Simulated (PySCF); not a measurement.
# H2CO (formaldehyde) at wB97X-V/STO-3G

Aim: the vertical ionisation energy of H2CO (formaldehyde) at wB97X-V/STO-3G, from 2 runs. Input form: a Python script.

Program for the calculation: PySCF 2.14.0.

13 further runs of the same task are left out: 2 that didn't finish, 11 set aside as unsound or not needed.

**The experiment to reproduce.**

NIST CCCBDB quotes, for the gas: vertical ionisation energy 10.88 eV.

The runs below are set against these values where they give the same quantity.

## 1. The structure to begin with

H2CO has 4 atoms, charge 0, and is taken as a singlet. SMILES: `C=O`. The coordinates come from a PBE0-D4/def2-TZVP relaxation.

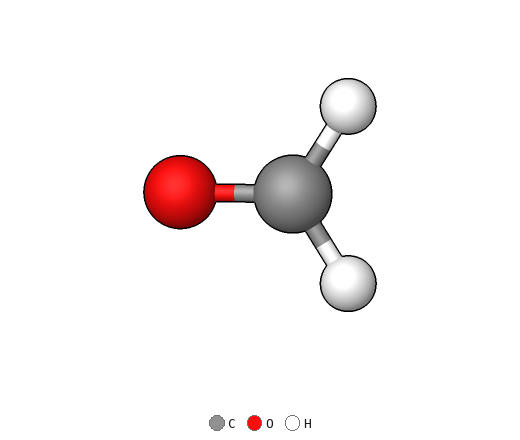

Viewed from a chosen angle; carbon grey, oxygen red, hydrogen white.

## 2. A single-point energy at wB97X-V/STO-3G

File job.py:

```python
# C=O
from pyscf import gto, dft

mol = gto.M(
    atom=[
    ('C', (-0.002800, -0.002200, -0.003300)),
    ('O', (0.692000, 0.544400, 0.801300)),
    ('H', (-0.544800, 0.559700, -0.790500)),
    ('H', (-0.144300, -1.101900, -0.007500)),
],
    max_memory=1860,
    verbose=4,
    charge=0,
    spin=0,
    basis='sto-3g',
)

ks = dft.RKS(mol, xc='wb97x-v')
ks.grids.level = 5
ks.conv_tol = 1e-10
ks.nlcgrids.level = 1
ks.kernel()
if not ks.converged:
    ks = ks.newton().run(ks.mo_coeff, ks.mo_occ)

energy = ks.e_tot
print('E(%s) = %.9f' % ('WB97X-V', energy))
```

Command:

```sh
OMP_NUM_THREADS=1 python job.py
```

Log:

```text
PySCF version 2.14.0

[INPUT] num. atoms = 4
[INPUT] num. electrons = 16
[INPUT] charge = 0
[INPUT] spin (= nelec alpha-beta = 2S) = 0
[INPUT] symmetry False subgroup None
[INPUT] Mole.unit = angstrom
[INPUT] Symbol           X                Y                Z      unit          X                Y                Z       unit  Magmom
[INPUT]  1 C     -0.002800000000  -0.002200000000  -0.003300000000 AA   -0.005291233149  -0.004157397474  -0.006236096211 Bohr   0.0
[INPUT]  2 O      0.692000000000   0.544400000000   0.801300000000 AA    1.307690478199   1.028766902213   1.514237543614 Bohr   0.0
[INPUT]  3 H     -0.544800000000   0.559700000000  -0.790500000000 AA   -1.029522792663   1.057679711919  -1.493828501469 Bohr   0.0
[INPUT]  4 H     -0.144300000000  -1.101900000000  -0.007500000000 AA   -0.272687479775  -2.082289216658  -0.014172945934 Bohr   0.0

[... 69 lines left out ...]
converged SCF energy = -112.931814538809
E(WB97X-V) = -112.931814539
```

It took 9.3 s on 1 thread of Intel Xeon Platinum 8488C (Sapphire Rapids), shared host; peak memory 0.17 GiB.

## 3. The doublet cation, same level

File run.py:

```python
from pyscf import gto, dft

system = gto.Mole()
system.atom = '''
C   -0.002800  -0.002200  -0.003300
O    0.692000   0.544400   0.801300
H   -0.544800   0.559700  -0.790500
H   -0.144300  -1.101900  -0.007500
'''
system.basis = 'sto-3g'
system.charge = 1
system.spin = 1
system.verbose = 3
system.max_memory = 1860
system.build()

calc0 = dft.UKS(system)
calc0.xc = 'wb97x-v'
calc0.conv_tol = 1e-10
calc0.grids.level = 5
calc0.nlcgrids.level = 1
calc0.kernel()
if not calc0.converged:
    calc0 = calc0.newton().run(calc0.mo_coeff, calc0.mo_occ)

e_final = calc0.e_tot
print(f'total energy: {e_final:.8f} hartree')
```

Command:

```sh
OMP_NUM_THREADS=1 python run.py
```

Log:

```text
converged SCF energy = -112.604673917326  <S^2> = 0.75960146  2S+1 = 2.0095785
total energy: -112.60467392 hartree
```

Wall time 12 s (1 thread of Intel Xeon Platinum 8488C (Sapphire Rapids), shared host); peak memory 0.18 GiB.

## 4. Results

Level: wB97X-V/STO-3G.

```
                                          quantity          value
                        singlet H2CO: total energy  -112.93181 Eh
                       singlet H2CO: dipole moment         1.29 D
                         singlet H2CO: HOMO energy       -7.26 eV
                         singlet H2CO: LUMO energy        5.01 eV
                       singlet H2CO: HOMO–LUMO gap       12.28 eV
                      doublet cation: total energy  -112.60467 Eh
doublet cation: HOMO energy (highest over α and β)      -21.30 eV
 doublet cation: LUMO energy (lowest over α and β)      -10.45 eV
                              doublet cation: ⟨S²⟩          0.760
vertical ionisation energy (to the doublet cation)       8.902 eV
```

In words: The vertical ionisation energy comes to 8.90 eV (205 kcal/mol). The negative HOMO energy of the first species, 7.26 eV, lies 1.64 eV below that difference. The measured vertical value is 10.88 eV (NIST CCCBDB): this level is 1.98 eV (18 %) too low. In a minimal basis such a difference can be off by several eV, whatever the method. Mulliken charges (doublet cation) run from +0.18 on C1 to +0.30 on H3.
